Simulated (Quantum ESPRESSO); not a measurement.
# Vibrational modes of NaHO

NaHO (space group R3m, No. 160). The arrows show how the atoms move in two of the vibrations at the zone centre; half a period later all arrows turn round. Modes computed with PBEsol in Quantum ESPRESSO (a plane-wave cutoff of 612 eV and 9 × 9 × 9 k-points), at the computed lattice constants.

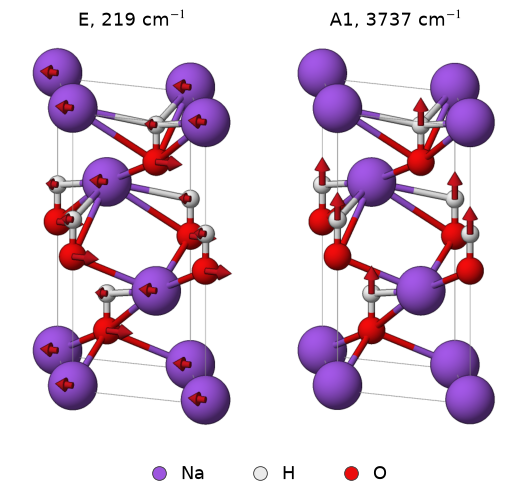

- The E mode at 219 cm⁻¹ is twofold, so the motion can also point elsewhere; in it O has 60 % of the kinetic energy. It absorbs infrared light.
- The A1 mode at 3737 cm⁻¹: H has 94 % of the kinetic energy. It absorbs infrared light.
- The electric field that a polar vibration sets up near the zone centre splits off a longitudinal mode at a higher frequency, which isn't drawn here.

Whether NaHO takes this structure at room conditions isn't tested here.

Wall times in the study that this comes from, which may hold more runs than are used here (PBEsol, NaHO, 3 atoms, k-mesh 9×9×9, cutoff 45 Ry), on shared hosts:

| program | run | hardware | wall time |
| --- | --- | --- | --- |
| Quantum ESPRESSO's pw.x | SCF | 4 MPI ranks of Arm Neoverse V2 | 4.6 s |
| Quantum ESPRESSO's ph.x | phonons by linear response | 4 MPI ranks of Arm Neoverse V2 | 96 s |
| Quantum ESPRESSO's dynmat.x | zone-centre modes, IR and Raman | 1 thread of Arm Neoverse V2 | 0.47 s |

Each time is that of one step. Some steps read the files of earlier runs, which need not all be listed here.

[This study's Quantum ESPRESSO runs used version 7.5.]
